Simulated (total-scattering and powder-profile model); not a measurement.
# Thermal motion in the pair distribution function of MgSc

MgSc in the cubic space group Pm3̄m, with a = 3.596 Å (computed by DFT). G(r) was computed for neutrons from the same positions with three strengths of thermal motion, and cut at Q = 25 Å⁻¹.

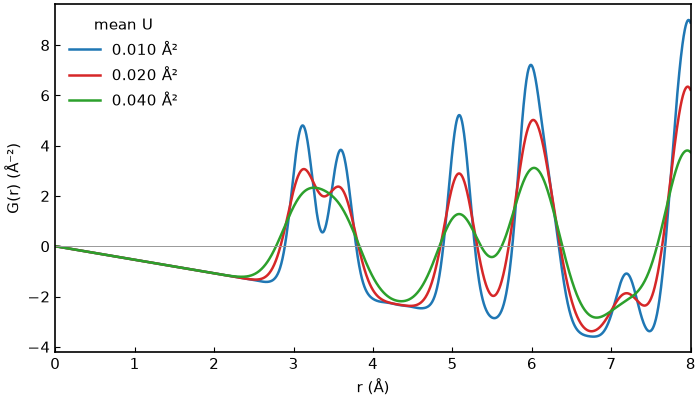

The highest peak shown, at 7.97 Å, sinks from 9.0 to 3.8 Å⁻² as the mean square displacement of the atoms (along one direction) goes from 0.010 to 0.040 Å². A pair's distance spreads by the displacements of both atoms, so its peak has the variance Uᵢ + Uⱼ; the number of pairs, and with it the area, stays. The model lets near neighbours move partly together, which keeps the first peaks sharper than the far ones. The run says nothing on whether this crystal structure is the stable one.
